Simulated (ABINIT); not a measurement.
# How the form of the self-energy moves the gap of NaCoO2 (R-3m)

Wanted: the gap of NaCoO2 (R-3m) under several approximations, with cost.

Program: ABINIT 10.8.3. Level of theory: PBEsol and many-body steps on it, plane waves. Results are calculated unless marked as measured.

## (1) The starting structure

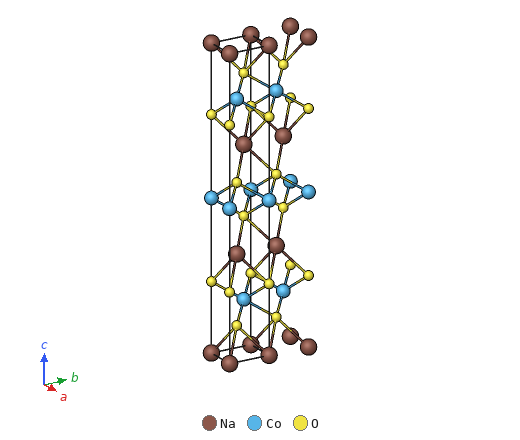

The starting structure, seen slightly off an axis (sodium brown, cobalt blue, oxygen yellow). 1×2×1 cells are drawn. This picture shows the conventional cell, with its axes. Bonds to atoms that aren't drawn are left out. Some periodic images of atoms are drawn too.

The cell and positions are those that the Materials Project relaxed with its own functionals (PBE, PBE+U or r2SCAN), kept fixed.

## (2) Empty states on the mesh, 4×4×4 mesh, 85 bands

This step: ABINIT 10.8.3; DFT, PBEsol, plane waves, norm-conserving pseudopotentials.

The sums over transitions need many empty states on a uniform mesh; this step solves for them.

The input, run.abi:

```
acell 3*1.0 Angstrom
rprim 
  1.440684582185 0.831779631315 5.146655142004
  -1.440684582185 0.831779631315 5.146655142004
  0.000000000000 -1.663559262711 5.146655141991
ntypat 3
znucl 11 27 8
natom 4
typat 1 2 3 3
xred 
  0.000000000000 0.000000000000 0.000000000000
  0.500000000000 0.500000000000 0.500000000000
  0.230592940000 0.230592940000 0.230592940000
  0.769407060000 0.769407060000 0.769407060000
pp_dirpath "pseudos"
pseudos "Na.upf, Co.upf, O.upf"
ecut 42
ngkpt 4 4 4
nshiftk 1
shiftk 0 0 0
kptopt 1
chksymbreak 0
iscf -2
irdden 1
istwfk *1
nband 85
nbdbuf 6
tolwfr 1e-09
nstep 60
prtvol 0
indata_prefix "in"
outdata_prefix "out"
tmpdata_prefix "tmp"
```

On the command line:

```sh
> OMP_NUM_THREADS=1 mpirun -n 4 abinit run.abi > log
```

Numbers of over 12 decimals in the logs are rounded to 6 here.

Log:

```text
.Version 10.8.3 of ABINIT. v10.8.2 released Aug 2026.

 Symmetries : space group R-3 m (#166); Bravais hR (rhombohedral)
[... echo of the input left out ...]
== DATASET  1 ==================================================================
-   mpi_nproc: 4, omp_nthreads: 1 (-1 if OMP is not activated)

--- !DatasetInfo
iteration_state: {dtset: 1, }
dimensions: {natom: 4, nkpt: 13, mband: 85, nsppol: 1, nspinor: 1, nspden: 1, mpw: 3268, }
cutoff_energies: {ecut:  42.0, pawecutdg:  -1.0, }
[...]
2.51545    2.52455    2.52455    2.62256    2.62256    2.64373    2.68027    2.68228
   2.79848    2.79848    2.81578    2.82366    2.82366    2.98143    2.98308    2.98308
   3.01176    3.06419    3.06422    3.10109    3.10190
 prteigrs : prtvol=0 or 1, do not print more k-points.

== END DATASET(S) ==============================================================
================================================================================

 -outvars: echo values of variables after computation  --------
            nband          85
             nkpt          13
          spgroup         166
 [... the other variables as echoed above ...]

 Calculation completed.
```

Wall time 22 s (4 MPI ranks of AMD EPYC 9R45, shared host); peak memory 0.42 GiB; 89 s of CPU time.

This step gave:

```
gap                                                           : 0.7864 eV
k of the valence top                                          : 0.5, 0.25, 0.25
k of the conduction bottom                                    : 0.5, 0.25, 0.25
least direct gap                                              : 0.7864 eV
k points computed                                             : 13
lowest point of the top converged band, above the valence top : 68.6756 eV
```

On this mesh the gap is 0.786 eV.

The density comes from a self-consistent run that is not shown.

## (3) Screening, 4×4×4 mesh, 43 bands, screening to 114.3 eV

The RPA dielectric matrix is built and inverted for each q.

This step: RPA screening on PBEsol, plane waves, norm-conserving pseudopotentials.

Edit run.abi of step 2 so:

```diff
@@ -22,10 +22,11 @@
 chksymbreak 0
-iscf -2
-irdden 1
 istwfk *1
-nband 85
-nbdbuf 6
-tolwfr 1e-09
-nstep 60
-prtvol 0
+occopt 1
+irdwfk 1
+optdriver 3
+nband 43
+ecuteps 4.2
+inclvkb 2
+awtr 1
+symchi 1
 indata_prefix "in"
```

Log:

```text
.Version 10.8.3 of ABINIT. v10.8.2 released Aug 2026.

 Symmetries : space group R-3 m (#166); Bravais hR (rhombohedral)
[... echo of the input left out ...]
== DATASET  1 ==================================================================
-   mpi_nproc: 4, omp_nthreads: 1 (-1 if OMP is not activated)

--- !DatasetInfo
iteration_state: {dtset: 1, }
dimensions: {natom: 4, nkpt: 13, mband: 43, nsppol: 1, nspinor: 1, nspden: 1, mpw: 3268, }
cutoff_energies: {ecut:  42.0, pawecutdg:  -1.0, }
electrons: {nelect:   3.80000000E+01, charge:   0.00000000E+00, occopt:   1.00000000E+00, tsmear:   1.00000000E-02, }

 SCREENING: Calculation of the susceptibility and dielectric matrices

 Based on a program developped by R.W. Godby, V. Olevano, G. Onida, and L. Reining.
 Incorporated in ABINIT by V. Olevano, G.-M. Rignanese, and M. Torrent.
.Using double precision arithmetic ; gwpc =  8

[... cell and pseudopotentials left out ...]
--------------------------------------------------------------------------------

 ==== K-mesh for the wavefunctions ====
 Number of points in the irreducible wedge :    13
[... list of points left out ...]
 Together with 12 symmetry operations and time-reversal symmetry
 yields    64 points in the full Brillouin Zone.

 ==== Q-mesh for the screening function ====
 Number of points in the irreducible wedge :    13
[... list of points left out ...]
 Together with 12 symmetry operations and time-reversal symmetry
 yields    64 points in the full Brillouin Zone.

 setmesh: FFT mesh size selected  =    40x   40x   40
          total number of points  =        64000

 vcoul_init : cutoff-mode = AUXILIARY_FUNCTION
 q-points for optical limit:   1
     1)      0.000010    0.000020    0.000030

- screening: taking advantage of time-reversal symmetry
- Maximum band index for partially occupied states nbvw = 19
- Remaining bands to be divided among processors   nbcw = 24
- Number of bands treated by each node ~6

 Number of electrons calculated from density =   38.0000; Expected =   38.0000
 average of density, n =  0.152172
 r_s =    1.1620
 omega_plasma =   37.6290 [eV]

 calculating chi0 at frequencies [eV] :
  1    0.000000E+00    0.000000E+00
  2    0.000000E+00    3.762897E+01

--------------------------------------------------------------------------------
  q-point number  1        q = ( 0.000000, 0.000000, 0.000000) [r.l.u.]
--------------------------------------------------------------------------------
[... chi0 elements left out ...]
 For q-point:  0.000010 0.000020 0.000030
  dielectric constant =  10.2431
  dielectric constant without local fields =  11.1464

  Average fulfillment of the sum rule on Im[epsilon] for q-point    1 :     25.55  [%]
[... wings left out ...]
  q-point number  2        q = ( 0.250000, 0.000000, 0.000000) [r.l.u.]
--------------------------------------------------------------------------------
[... chi0 elements left out ...]
  Average fulfillment of the sum rule on Im[epsilon] for q-point    2 :     34.35  [%]

 [... 11 further q-points ...]
```

Run time: 26 s. Hardware: 4 MPI ranks; peak memory 1.8 GiB.

This step gave:

- ε∞ with local fields, on this mesh, along the program's q direction: 10.24
- the same without local fields: 11.15
- plasma frequency: 37.63 eV
- plane waves in the screening matrix: 111

Local fields lower ε∞ by 8 %.

## (4) G0W0, Godby-Needs plasmon pole

The self-energy is evaluated for the states that the input lists, and the levels follow from it, in one-shot runs by the linearised quasiparticle equation.

This step: G0W0 on PBEsol, plane waves, norm-conserving pseudopotentials.

Edit run.abi of step 3 so:

```diff
@@ -25,8 +25,17 @@
 irdwfk 1
-optdriver 3
+optdriver 4
 nband 43
+gwcalctyp 0
+ecutsigx 42
+symsigma 1
+nkptgw 2
+kptgw 
+  0.5000000000 0.2500000000 0.2500000000
+  0.0000000000 0.0000000000 0.0000000000
+bdgw 
+  18 21
+  17 21
 ecuteps 4.2
-inclvkb 2
-awtr 1
-symchi 1
+irdscr 1
+ppmodel 1
 indata_prefix "in"
```

Log:

```text
.Version 10.8.3 of ABINIT. v10.8.2 released Aug 2026.

 Symmetries : space group R-3 m (#166); Bravais hR (rhombohedral)
[... echo of the input left out ...]
== DATASET  1 ==================================================================
-   mpi_nproc: 4, omp_nthreads: 1 (-1 if OMP is not activated)

--- !DatasetInfo
iteration_state: {dtset: 1, }
dimensions: {natom: 4, nkpt: 13, mband: 43, nsppol: 1, nspinor: 1, nspden: 1, mpw: 3268, }
cutoff_energies: {ecut:  42.0, pawecutdg:  -1.0, }
electrons: {nelect:   3.80000000E+01, charge:   0.00000000E+00, occopt:   1.00000000E+00, tsmear:   1.00000000E-02, }

 SIGMA: Calculation of the GW corrections

 Based on a program developped by R.W. Godby, V. Olevano, G. Onida, and L. Reining.
 Incorporated in ABINIT by V. Olevano, G.-M. Rignanese, and M. Torrent.
.Using double precision arithmetic ; gwpc =  8

[... cell and pseudopotentials left out ...]
--------------------------------------------------------------------------------

 ==== K-mesh for the wavefunctions ====
 Number of points in the irreducible wedge :    13
[... list of points left out ...]
 Together with 12 symmetry operations and time-reversal symmetry
 yields    64 points in the full Brillouin Zone.

 ==== Q-mesh for screening function ====
 Number of points in the irreducible wedge :    13
[... list of points left out ...]
 Together with 12 symmetry operations and time-reversal symmetry
 yields    64 points in the full Brillouin Zone.

 vcoul_init : cutoff-mode = AUXILIARY_FUNCTION
 q-points for optical limit:   1
     1)      0.000010    0.000020    0.000030
 setmesh: FFT mesh size selected  =    60x   60x   60
          total number of points  =       216000

 Number of electrons calculated from density =   38.0000; Expected =   38.0000
 average of density, n =  0.152172
 r_s =    1.1620
 omega_plasma =   37.6290 [eV]

 === KS Band Gaps ===
  >>>> For spin  1
   Minimum direct gap =   0.7864 [eV], located at k-point      :   0.5000  0.2500  0.2500
   Fundamental gap    =   0.7864 [eV], Top of valence bands at :   0.5000  0.2500  0.2500
                                       Bottom of conduction at :   0.5000  0.2500  0.2500
 SIGMA fundamental parameters:
 PLASMON POLE MODEL  1
 number of plane-waves for SigmaX                 3179
 number of plane-waves for SigmaC and W            111
 number of plane-waves for wavefunctions          3179
 number of bands                                    43
 number of independent spin polarizations            1
 number of spinorial components                      1
 number of k-points in IBZ                          13
 number of q-points in IBZ                          13
 number of symmetry operations                      12
 number of k-points in BZ                           64
 number of q-points in BZ                           64
 number of frequencies for dSigma/dE                 9
 frequency step for dSigma/dE [eV]                0.25
 number of omega for Sigma on real axis              0
 max omega for Sigma on real axis  [eV]           0.00
 zcut for avoiding poles [eV]                     0.10

 EPSILON^-1 parameters (SCR file):
 dimension of the eps^-1 matrix on file            111
 dimension of the eps^-1 matrix used               111
 number of plane-waves for wavefunctions          3179
 number of bands                                    43
 number of q-points in IBZ                          13
 number of frequencies                               2
 number of real frequencies                          1
 number of imag frequencies                          1

 matrix elements of self-energy operator (all in [eV])

 Perturbative Calculation

--- !SelfEnergy_ee
iteration_state: {dtset: 1, }
kpoint     : [   0.500,    0.250,    0.250, ]
spin       : 1
KS_gap     :    0.786
QP_gap     :    1.722
Delta_QP_KS:    0.935
data: !SigmaeeData |
     Band     E0 <VxcDFT>   SigX SigC(E0)      Z dSigC/dE  Sig(E)    E-E0       E
       18   6.300 -28.470 -36.162   8.438   0.703  -0.422 -27.945   0.525   6.825
       19   6.741 -28.432 -35.734   8.082   0.709  -0.409 -27.878   0.554   7.295
       20   7.528 -26.524 -20.410  -4.074   0.730  -0.370 -25.035   1.489   9.017
       21   8.401 -27.248 -20.860  -4.177   0.722  -0.385 -25.652   1.596   9.997

--- !SelfEnergy_ee
iteration_state: {dtset: 1, }
kpoint     : [   0.000,    0.000,    0.000, ]
spin       : 1
KS_gap     :    2.045
QP_gap     :    3.108
Delta_QP_KS:    1.063
data: !SigmaeeData |
     Band     E0 <VxcDFT>   SigX SigC(E0)      Z dSigC/dE  Sig(E)    E-E0       E
       17   5.588 -28.629 -36.042   8.265   0.699  -0.432 -28.033   0.596   6.183
       18   5.588 -28.629 -36.042   8.265   0.699  -0.432 -28.033   0.596   6.183
       19   6.561 -27.831 -35.332   8.219   0.711  -0.406 -27.321   0.511   7.072
       20   8.605 -27.282 -21.540  -3.568   0.724  -0.381 -25.708   1.574  10.179
       21   8.605 -27.282 -21.540  -3.568   0.724  -0.381 -25.708   1.574  10.179

== END DATASET(S) ==============================================================
================================================================================

 -outvars: echo values of variables after computation  --------
           etotal      0.0000000000E+00
            nband          43
             nkpt          13
          spgroup         166
 [... the other variables as echoed above ...]

 Calculation completed.
```

The job ended after 5.5 s (4 MPI ranks; peak memory 1.6 GiB; 21 s of CPU time).

Numbers from this step:

```
G0W0 gap on the points computed              : 1.722 eV
starting gap on the mesh                     : 0.7864 eV
k of the valence top                         : 0.5, 0.25, 0.25
k of the conduction bottom                   : 0.5, 0.25, 0.25
Z at the valence top                         : 0.709
Z at the conduction bottom                   : 0.73
least direct G0W0 gap on the computed points : 1.722 eV
```

The gap on the mesh goes from 0.79 eV to 1.72 eV, a correction of +0.94 eV.

## (5) G0W0, von der Linden-Horsch plasmon pole

Edit run.abi of step 4 so:

```diff
@@ -39,3 +39,3 @@
 irdscr 1
-ppmodel 1
+ppmodel 3
 indata_prefix "in"
```

Log:

```text
.Version 10.8.3 of ABINIT. v10.8.2 released Aug 2026.

 Symmetries : space group R-3 m (#166); Bravais hR (rhombohedral)
[... echo of the input left out ...]
== DATASET  1 ==================================================================
-   mpi_nproc: 4, omp_nthreads: 1 (-1 if OMP is not activated)

--- !DatasetInfo
iteration_state: {dtset: 1, }
dimensions: {natom: 4, nkpt: 13, mband: 43, nsppol: 1, nspinor: 1, nspden: 1, mpw: 3268, }
cutoff_energies: {ecut:  42.0, pawecutdg:  -1.0, }
electrons: {nelect:   3.80000000E+01, charge:   0.00000000E+00, occopt:   1.00000000E+00, tsmear:   1.00000000E-02, }

 SIGMA: Calculation of the GW corrections

 Based on a program developped by R.W. Godby, V. Olevano, G. Onida, and L. Reining.
 Incorporated in ABINIT by V. Olevano, G.-M. Rignanese, and M. Torrent.
.Using double precision arithmetic ; gwpc =  8

[... cell and pseudopotentials left out ...]
--------------------------------------------------------------------------------

 ==== K-mesh for the wavefunctions ====
 Number of points in the irreducible wedge :    13
[... list of points left out ...]
 Together with 12 symmetry operations and time-reversal symmetry
 yields    64 points in the full Brillouin Zone.

 ==== Q-mesh for screening function ====
 Number of points in the irreducible wedge :    13
[... list of points left out ...]
 Together with 12 symmetry operations and time-reversal symmetry
 yields    64 points in the full Brillouin Zone.

 vcoul_init : cutoff-mode = AUXILIARY_FUNCTION
 q-points for optical limit:   1
     1)      0.000010    0.000020    0.000030
 setmesh: FFT mesh size selected  =    60x   60x   60
          total number of points  =       216000

 Number of electrons calculated from density =   38.0000; Expected =   38.0000
[...]
number of omega for Sigma on real axis              0
 max omega for Sigma on real axis  [eV]           0.00
 zcut for avoiding poles [eV]                     0.10

 EPSILON^-1 parameters (SCR file):
 dimension of the eps^-1 matrix on file            111
 dimension of the eps^-1 matrix used               111
 number of plane-waves for wavefunctions          3179
 number of bands                                    43
 number of q-points in IBZ                          13
 number of frequencies                               2
 number of real frequencies                          1
 number of imag frequencies                          1

 matrix elements of self-energy operator (all in [eV])

 Perturbative Calculation

--- !SelfEnergy_ee
iteration_state: {dtset: 1, }
kpoint     : [   0.500,    0.250,    0.250, ]
spin       : 1
KS_gap     :    0.786
QP_gap     :    1.888
Delta_QP_KS:    1.102
data: !SigmaeeData |
     Band     E0 <VxcDFT>   SigX SigC(E0)      Z dSigC/dE  Sig(E)    E-E0       E
       18   6.300 -28.470 -36.162   8.513   0.840  -0.191 -27.781   0.689   6.990
       19   6.741 -28.432 -35.734   8.203   0.840  -0.191 -27.675   0.757   7.499
       20   7.528 -26.524 -20.410  -3.924   0.849  -0.178 -24.665   1.859   9.387
[...]
--- !SelfEnergy_ee
iteration_state: {dtset: 1, }
kpoint     : [   0.000,    0.000,    0.000, ]
spin       : 1
KS_gap     :    2.045
QP_gap     :    3.492
Delta_QP_KS:    1.447
data: !SigmaeeData |
     Band     E0 <VxcDFT>   SigX SigC(E0)      Z dSigC/dE  Sig(E)    E-E0       E
[...]
20   8.605 -27.282 -21.540  -3.247   0.841  -0.189 -25.184   2.098  10.703
       21   8.605 -27.282 -21.540  -3.247   0.841  -0.189 -25.184   2.098  10.703

== END DATASET(S) ==============================================================
================================================================================

 -outvars: echo values of variables after computation  --------
           etotal      0.0000000000E+00
            nband          43
             nkpt          13
          spgroup         166
 [... the other variables as echoed above ...]

 Calculation completed.
```

Wall time 5 s (4 MPI ranks); peak memory 1.6 GiB.

This step gave:

```
G0W0 gap on the points computed              : 1.888 eV
starting gap on the mesh                     : 0.7864 eV
k of the valence top                         : 0.5, 0.25, 0.25
k of the conduction bottom                   : 0.5, 0.25, 0.25
Z at the valence top                         : 0.84
Z at the conduction bottom                   : 0.849
least direct G0W0 gap on the computed points : 1.888 eV
```

Against G0W0 in ABINIT (4×4×4 mesh, 43 bands, screening to 114.3 eV, Godby-Needs plasmon pole), the gap moves by +0.166 eV.

[end of part 1 of 2]

[Paths, hosts, dates, memory and timing lines, banners, echoed tables and standing remarks are left out of the program output.]

[Logs are printed without paths, hosts, clocks, repeated set-up lines and the standing remarks that a program may print on its own settings, such as how far it seeks lower states.]

[Runs of the session that timed out or met a known fault of the program may be left out.]

[Hosts, paths, dates, database ids (printed as entryN), source tags and the programs' standing remarks are cut or masked in the printed files.]

[G0W0 gaps are taken among the corrected bands and points alone; a level outside them can change the order at an edge.]

[Where the unnamed code stands beside ABINIT at settings called matched, ABINIT's density can come from a denser mesh and the files from another edition; pairs whose starting gaps differed by over 0.03 eV were left out, so agreement reads better than it is.]
